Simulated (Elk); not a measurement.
# Electronic structure of magnetic BaMn2Sb2

How do the spin channels of BaMn2Sb2 fill?

Program: Elk 11.2.3 (patched build). Level of theory: PBE; all-electron APW+lo, Dirac cores, scalar-relativistic bands. Results are calculated unless marked as measured.

### Step 1. Set-up

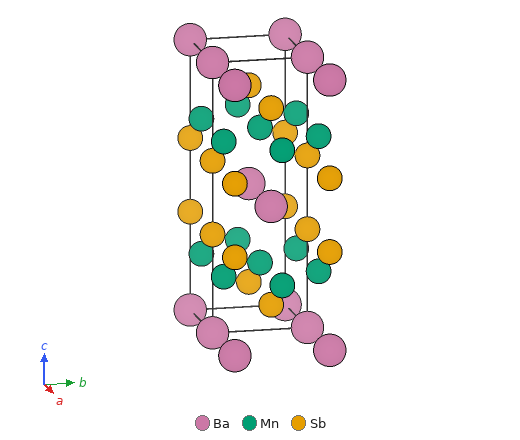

Start, viewed slightly off an axis; barium pink, manganese teal, antimony orange. 2×1×1 cells are drawn. This picture shows the conventional cell, with its axes. Some periodic images of atoms are drawn too.

The cell comes from a database of computed structures and need not be the stable phase.

### Step 2. Ground-state run

Bands and densities of states are read from a converged potential, so the magnetic state comes first.

This is the lowest of the starts that converged (antiferro +-).

The last three numbers of an atom's line are a seed field in its sphere. It points against the wanted moment and shrinks by the factor reducebf each loop.

The input, elk.in:

```
tasks
  0

xctype
  20

rgkmax
  7.0

nempty
  8

swidth
  0.003675

reducebf
  0.5

epsengy
  1e-05

maxscl
  100

lmaxi
  3

spinpol
  .true.

sppath
  './'

avec
  -4.28051880037 4.28051880037 12.23014118268
  4.28051880037 -4.28051880037 12.23014118268
  4.28051880037 4.28051880037 -12.23014118268

atoms
  3
  'Ba.in'
  1
  0.0000000000 0.0000000000 0.0000000000   0.000000 0.000000 0.000000
  'Mn.in'
  2
  0.7500000000 0.2500000000 0.5000000000   0.000000 0.000000 -0.175000
  0.2500000000 0.7500000000 0.5000000000   0.000000 0.000000 0.175000
  'Sb.in'
  2
  0.6362330000 0.6362330000 0.0000000000   0.000000 0.000000 0.000000
  0.3637670000 0.3637670000 0.0000000000   0.000000 0.000000 0.000000

ngridk
  10 10 10
```

Launch:

```
$ OMP_NUM_THREADS=4 elk
```

Numbers of over 12 decimals in the logs are rounded to 6 here.

Output:

```text
Warning(init1): few empty states an atom for a second variation :    8.000000000
 they are its basis, with spin, DFT+U, afieldc (12 by default), in Hartree-Fock and RDMFT; 30 and more for pressures
Warning(gndstate): core states of species 3 leak from the muffin-tin :   0.7976278766E-03

--- INFO.OUT ---
┌─────────────────────────┐
│ Elk code version 11.2.3 │
└─────────────────────────┘

All units are atomic (Hartree, Bohr, etc.)

┌─────────────────────────────────────────────────┐
│ Ground-state run starting from atomic densities │
└─────────────────────────────────────────────────┘

Lattice vectors :
  -4.280518800       4.280518800       12.23014118
   4.280518800      -4.280518800       12.23014118
   4.280518800       4.280518800      -12.23014118

Species : 1 (Ba)
 parameters loaded from : Ba.in
 name : barium
 nuclear charge    :   -56.00000000
 electronic charge :    56.00000000
 atomic mass :    250331.8071
 muffin-tin radius :    2.800000000
 number of radial points in muffin-tin :   1393
 inner part over the whole radius :   0.9950032293E-02
 number on inner part of muffin-tin    :    996
 approximate nuclear radius :   0.9171481901E-04
 number of mesh points to nuclear radius :    504
 atomic positions (lattice), magnetic fields (Cartesian) :
  1 :   0.00000000  0.00000000  0.00000000    0.00000000  0.00000000  0.00000000

Species : 2 (Mn)
 parameters loaded from : Mn.in
 name : manganese
 nuclear charge    :   -25.00000000
 electronic charge :    25.00000000
 atomic mass :    100145.9370
 muffin-tin radius :    2.400000000
 number of radial points in muffin-tin :    993
 inner part over the whole radius :   0.9953723401E-02
 number on inner part of muffin-tin    :    700
 approximate nuclear radius :   0.7074591925E-04
 number of mesh points to nuclear radius :    330
 atomic positions (lattice), magnetic fields (Cartesian) :
  1 :  -0.25000000  0.25000000  0.50000000    0.00000000  0.00000000 -0.17500000
  2 :   0.25000000 -0.25000000  0.50000000    0.00000000  0.00000000  0.17500000

Species : 3 (Sb)
 parameters loaded from : Sb.in
 name : antimony
 nuclear charge    :   -51.00000000
 electronic charge :    51.00000000
 atomic mass :    221954.9021
 muffin-tin radius :    2.600000000
 number of radial points in muffin-tin :   1193
 inner part over the whole radius :   0.9886087340E-02
 number on inner part of muffin-tin    :    850
 approximate nuclear radius :   0.8886795689E-04
 number of mesh points to nuclear radius :    429
 atomic positions (lattice), magnetic fields (Cartesian) :
  1 :  -0.36376700 -0.36376700  0.00000000    0.00000000  0.00000000  0.00000000
  2 :   0.36376700  0.36376700  0.00000000    0.00000000  0.00000000  0.00000000

Total number of atoms per unit cell :    5
Total muffin-tin volume :    355.0083474
 ratio of muffin-tin to unit cell volume :   0.3960538920

Spin treatment :
 spin-polarised
 global magnetic field (Cartesian) :    0.000000000       0.000000000       0.000000000
 collinear magnetisation in z-direction

Number of Bravais lattice symmetries :   16
Number of crystal symmetries         :   16
Crystal has inversion symmetry
Real symmetric eigensolver will be used

k-point grid :     10    10    10
k-point offset :    0.000000000       0.000000000       0.000000000
k-point set is reduced with full crystal symmetry group
Total number of k-points :      102

Muffin-tin radius times maximum |G+k| :    7.000000000
 using average radius
Maximum |G+k| for APW functions       :    2.734375000
Maximum (1/2)|G+k|²                   :    3.738403320
Maximum |G| for potential and density :    12.00000000
Constant for pseudocharge density :    8
 order of it for each species :   15  15  15
 order of it for pair densities of each species (exact exchange by exxq0 0: 15) :   12   8  10
Radial integration step length :    1

G-vector grid sizes :     54    54    54
Number of G-vectors :    26155

Maximum angular momentum used for
 APW functions            :    8
 outer part of muffin-tin :    6
 inner part of muffin-tin :    3

Number of empty states         :     40
Total number of valence states :    162
Total number of core states    :    128

Third-order local-orbitals added for an l without core states : T
Total number of local-orbitals :     94

Exchange-correlation functional :     20     0     0
 Perdew-Burke-Ernzerhof, Phys. Rev. Lett. 77, 3865 (1996)
 gradient requirement :    1
 generalised gradient approximation (GGA)

Smearing type :    3
 Fermi-Dirac
Smearing width :   0.3675000000E-02
Effective electronic temperature (K) :    1160.473216

Mixing type :    3
 Broyden mixing, J. Phys. A: Math. Gen. 17, L317 (1984)

Kohn-Sham potential initialised from atomic data

┌──────────────────────────────┐
│ Self-consistent loop started │
└──────────────────────────────┘

┌─────────────────┐
│ Loop number : 1 │
└─────────────────┘

Energies :
 Fermi                       :     0.104546
 sum of occupied eigenvalues :     -14231.570759266
 electron kinetic            :      24720.804778971
 core electron kinetic       :      23920.854241895
 Coulomb                     :     -47500.611305550
 Coulomb potential           :     -38083.490630644
 nuclear-nuclear             :     -2310.7457361154
 electron-nuclear            :     -52343.717437964
 Hartree                     :      7153.8518685295
 Madelung                    :     -28458.865990228
 xc potential                :     -868.62669370393
 xc effective B-field        :    -0.280946
 external B-field            :      0.000000
 exchange                    :     -634.35616782833
 correlation                 :     -10.839124258828
 electron entropic           :    -0.53147521603950E-02
 total energy                :     -23425.007133419
 (external B-field energy excluded from total)

Density of states at Fermi energy :    112.2925501
 (states/Hartree/unit cell)

Estimated indirect band gap :   0.2736210899E-03
 from k-point 30 to k-point 50
Estimated direct band gap   :   0.5848414755E-02
 at k-point 22

Charges :
 core                        :    128.0000000
 valence                     :    80.00000000
 interstitial                :    8.137945033
 muffin-tins (core leakage)
  species : 1 (Ba)
   atom 1                    :    53.50504473     (  0.5090575421E-05)
  species : 2 (Mn)
   atom 1                    :    24.27012699     ( -0.2246773612E-06)
   atom 2                    :    24.27012699     ( -0.2246773612E-06)
  species : 3 (Sb)
   atom 1                    :    48.90837813     (  0.8226337712E-03)
   atom 2                    :    48.90837813     (  0.8226337712E-03)
 total in muffin-tins        :    199.8620550
 total calculated charge     :    207.9980843
 total charge                :    208.0000000
 error                       :   0.1915731231E-02

Moments :
 interstitial                :   0.3640272922E-16
 muffin-tins
  species : 1 (Ba)
   atom 1                    :   0.1294156825E-23
  species : 2 (Mn)
   atom 1                    :    2.781441806
   atom 2                    :   -2.781441806
  species : 3 (Sb)
   atom 1                    :  -0.1951406493E-20
   atom 2                    :   0.1951406493E-20
 total in muffin-tins        :    0.000000000
 total moment                :   0.3640272922E-16

[... earlier loops left out ...]

┌──────────────────┐
│ Loop number : 20 │
└──────────────────┘

Energies :
 Fermi                       :     0.247418
 sum of occupied eigenvalues :     -14209.599401089
 electron kinetic            :      24717.576215047
 core electron kinetic       :      23920.083359039
 Coulomb                     :     -47496.946388623
 Coulomb potential           :     -38086.469224852
 nuclear-nuclear             :     -2310.7457361154
 electron-nuclear            :     -52332.882454917
 Hartree                     :      7146.6818024100
 Madelung                    :     -28453.711776197
 xc potential                :     -840.21143706741
 xc effective B-field        :    -0.494954
 external B-field            :      0.000000
 exchange                    :     -633.81292480935
 correlation                 :     -10.821354587830
 electron entropic           :    -0.15675847862294E-02
 total energy                :     -23424.006020557
 (external B-field energy excluded from total)

Density of states at Fermi energy :    27.94614896
 (states/Hartree/unit cell)

Estimated indirect band gap :   0.4866756299E-02
 from k-point 101 to k-point 31
Estimated direct band gap   :   0.1215764640E-01
 at k-point 69

Charges :
 core                        :    128.0000000
 valence                     :    80.00000000
 interstitial                :    8.647925755
 muffin-tins (core leakage)
  species : 1 (Ba)
   atom 1                    :    53.66551380     (  0.5036516377E-05)
  species : 2 (Mn)
   atom 1                    :    23.65759366     ( -0.2246773185E-06)
   atom 2                    :    23.65759366     ( -0.2246773185E-06)
  species : 3 (Sb)
   atom 1                    :    49.18568656     (  0.7976278766E-03)
   atom 2                    :    49.18568656     (  0.7976278766E-03)
 total in muffin-tins        :    199.3520742
 total calculated charge     :    207.9981551
 total charge                :    208.0000000
 error                       :   0.1844940130E-02

Moments :
 interstitial                :  -0.1094945645E-16
 muffin-tins
  species : 1 (Ba)
   atom 1                    :   0.9610306033E-22
  species : 2 (Mn)
   atom 1                    :    3.657233031
   atom 2                    :   -3.657233031
  species : 3 (Sb)
   atom 1                    :   0.2384012985E-20
   atom 2                    :  -0.2384012985E-20
 total in muffin-tins        :    0.000000000
 total moment                :  -0.1094945645E-16

┌──────────────────────────────┐
│ Self-consistent loop stopped │
└──────────────────────────────┘

Warning : core states of species 3 leak from the muffin-tin :   0.7976278766E-03

Wrote STATE.OUT
```

The job ended after 14 min (4 threads of Arm Neoverse V1, shared host; peak memory 0.74 GiB).

Spin moment in the muffin-tin sphere by atom:

```
atom  spin moment in the muffin-tin sphere (μB)
 Ba1                                       0.00
 Mn2                                       3.66
 Mn3                                      -3.66
 Sb4                                       0.00
 Sb5                                       0.00
```

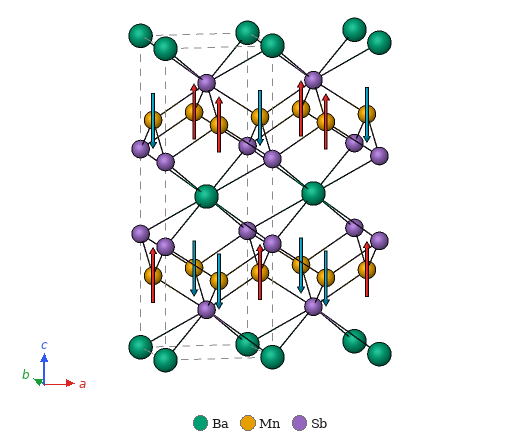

Spin moment in the muffin-tin sphere as arrows, the longest 3.66 μB. Up and down stand for the sign. Arrows give size and sign along the axis of quantisation, drawn up and down the page. The two directions have two colours. 2×1×1 conventional cells are drawn. Some periodic images of atoms are drawn too.

Numbers from this step:

```
density of states at the Fermi level : 1.027 states/eV/cell
moment between the spheres           : 0 μB
magnetization                        : 0 μB
final state                          : antiferromagnetic
```

### Step 3. Levels along a path and on the mesh

The potential is kept. Point names follow a standard table for this cell's lattice and can differ from other conventions. The density of states is interpolated from the levels on the mesh (so its value at the Fermi level can differ from the smeared one of the ground-state run), and the bands are solved anew along a path of special points.

elk.in: that of step 2 with these lines changed.

```diff
@@ -1,3 +1,7 @@
 tasks
-  0
+  10
+  20
+  15
+  33
+  73
 
@@ -45,4 +49,4 @@
   2
-  0.7500000000 0.2500000000 0.5000000000   0.000000 0.000000 -0.175000
-  0.2500000000 0.7500000000 0.5000000000   0.000000 0.000000 0.175000
+  0.7500000000 0.2500000000 0.5000000000   0.000000 0.000000 -0.000175
+  0.2500000000 0.7500000000 0.5000000000   0.000000 0.000000 0.000175
   'Sb.in'
@@ -54 +58,22 @@
   10 10 10
+
+wplot
+  300 60 1
+  -0.35000 0.25000
+
+plot1d
+  7 84
+  0.00000000 0.00000000 0.00000000
+  0.00000000 0.00000000 0.50000000
+  0.25000000 0.25000000 0.25000000
+  0.00000000 0.50000000 0.00000000
+  0.00000000 0.00000000 0.00000000
+  0.50000000 0.50000000 -0.50000000
+  0.28062456 0.71937544 -0.28062456
+
+plot3d
+  0 0 0
+  1 0 0
+  0 1 0
+  0 0 1
+  37 37 37
```

Launch:

```
$ OMP_NUM_THREADS=4 elk
```

Output:

```text
┌─────────────────────────────────┐
│ Elk code version 11.2.3 started │
└─────────────────────────────────┘

Info(readinput): the functional depends on the density's gradient
 muffin-tin radial points multiplied by    2.00000
 (not where nrmtscf is given)

┌───────────────────┐
│ Current task : 10 │
└───────────────────┘

Info(writedos):
 Total density of states written to TDOS.OUT

 Partial density of states written to PDOS_Sss_Aaaaa.OUT
 for all species and atoms

 Spin-quantisation axis :    0.000000000       0.000000000       1.000000000

 Eigenvalues of a random matrix symmetrised with the site
 symmetries in the Yₗₘ basis written to ELMIREP.OUT for all
 species and atoms. Degenerate eigenvalues correspond to
 irreducible representations of each site symmetry group

 Interstitial density of states written to IDOS.OUT

 Fermi energy is at zero in plots

 DOS units are states/Hartree/unit cell

┌───────────────────┐
│ Current task : 20 │
└───────────────────┘

Info(bandstr):
 Band structure plot written to BAND.OUT

 Fermi energy is at zero in plot

 Vertex location lines written to BANDLINES.OUT

┌───────────────────┐
│ Current task : 15 │
└───────────────────┘

Warning(init1): few empty states an atom for a second variation :    8.000000000
 they are its basis, with spin, DFT+U, afieldc (12 by default), in Hartree-Fock and RDMFT; 30 and more for pressures

Info(writelsj):
 muffin-tin L, S and J expectation values written to LSJ.OUT

┌───────────────────┐
│ Current task : 33 │
└───────────────────┘

Info(rhoplot): 3D density plot written to RHO3D.OUT

┌───────────────────┐
│ Current task : 73 │
└───────────────────┘

Info(vecplot):
 3D magnetisation density written to MAG3D.OUT

┌──────────────────┐
│ Elk code stopped │
└──────────────────┘
```

Elapsed: 7 min, on 4 threads; peak memory 0.95 GiB; 22 min of CPU time.

Electronic bands along the path, in eV, zero at the Fermi level; # counts the bands kept:

```
point  up #11  up #12  up #13  up #14  down #11  down #12  down #13  down #14
    Γ   -0.53   -0.19    0.27    0.40     -0.53     -0.19      0.27      0.40
    X   -1.83   -0.88    0.08    0.65     -1.83     -0.88      0.08      0.65
    P   -1.79   -1.09    0.37    0.54     -1.79     -1.09      0.37      0.54
    N   -1.05   -0.47    0.38    0.75     -1.05     -0.47      0.38      0.75
    Γ   -0.53   -0.19    0.27    0.40     -0.53     -0.19      0.27      0.40
    M   -0.42   -0.42    0.09    0.14     -0.42     -0.42      0.09      0.14
    S   -0.87   -0.48    0.45    0.77     -0.87     -0.48      0.45      0.77
```

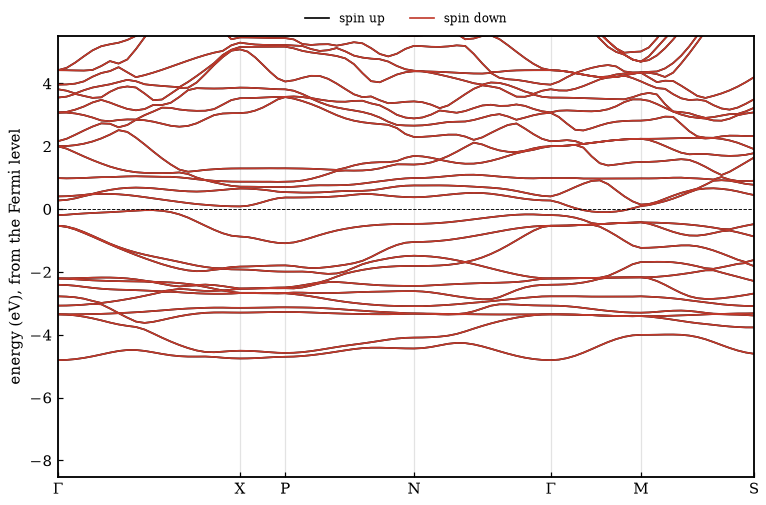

Electronic bands along the path; the two colours are the two spins.

The density of states has structure finer than the step of the table below, so its rows give means over 1 eV, whole bins alone (the curve runs from -9.52 to 6.75 eV). Peaks (eV: height): up = down -3.3: 7.47, -2.7: 4.97, -2.4: 4.68, 1.0: 4.63; Ba1 p up = Ba1 p down -4.5: 0.0266, -3.4: 0.0459, -1.9: 0.0291, 6.5: 0.05; Mn2 d up -3.3: 3.81, -3.0: 2.32, -2.7: 3.11, -2.4: 2.88; Mn2 d down -0.5: 0.454, 0.7: 2.76, 1.0: 2.91, 1.3: 2.29; Sb4 p up -4.5: 0.344, -3.3: 0.672, -2.7: 0.236, -1.9: 0.321.

Table of density of states by energy, zero at the Fermi level; means over each step; values in states/eV/cell:

```
energy (eV)  up = down  Ba1 p up = Ba1 p down  Mn2 d up  Mn2 d down  Sb4 p up  Sb4 p down
         -9       1.20                 0.0192    0.0222      0.0126   0.00340     0.00340
         -8          0                      0         0           0         0           0
         -7          0                      0         0           0         0           0
         -6          0                      0         0           0         0           0
         -5      0.351                0.00278    0.0249     0.00791    0.0421      0.0421
         -4       1.73                 0.0155     0.350      0.0318     0.193       0.193
         -3       3.93                 0.0224      2.15      0.0622     0.277       0.277
         -2       2.98                 0.0179      1.30       0.212     0.216       0.216
         -1       1.54                0.00664     0.387       0.275     0.138       0.139
          0       1.19                0.00368     0.108       0.559    0.0499      0.0497
          1       3.53                 0.0102     0.136        2.14    0.0651      0.0651
          2       1.33                0.00321    0.0433       0.478    0.0637      0.0637
          3       2.45                 0.0130    0.0694       0.369    0.0637      0.0637
          4       2.37                 0.0140    0.0513       0.192    0.0819      0.0819
          5       1.69                 0.0169    0.0319      0.0891    0.0694      0.0693
          6       1.96                 0.0372    0.0389      0.0978    0.0928      0.0928
```

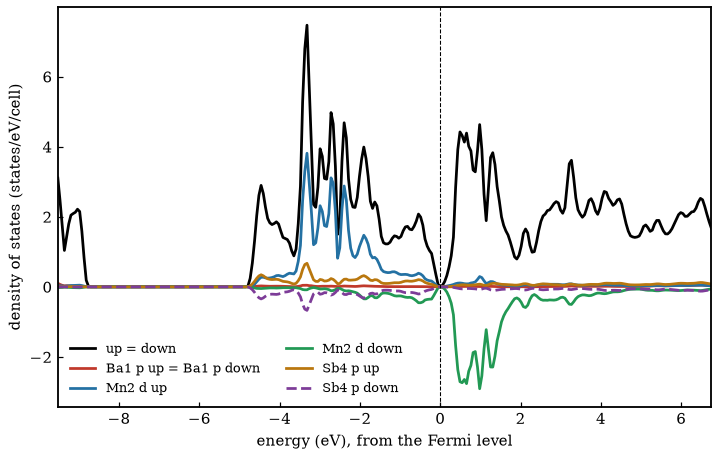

Density of states against energy. Down spins are drawn negative.

### Step 4. Results

```yaml
state: antiferromagnetic
largest_moment: 3.66 μB
```

Right at the Fermi level (the table gives means over its steps) the density of states is 0.015 states/eV a cell for spin up and 0.015 for spin down. Within the window shown, the centres of the Mn2 d states of the two spins lie 3.3 eV apart, a rough measure of the splitting of the spins. The state is the lowest of the starts that converged. These are Kohn–Sham levels without spin–orbit coupling.

[Logs and program files are shortened in this print: banners, set-up blocks, solver, clock and traceback lines can be left out without a mark of their own.]

[Logs are printed without paths, hosts, clocks, repeated set-up lines and the standing remarks that a program may print on its own settings, such as how far it seeks lower states.]

[Hosts, paths, dates, database ids (printed as entryN), source tags and the programs' standing remarks are cut or masked in the printed files.]

[Where a cell is said to come from a database of computed structures, the database is the Materials Project.]
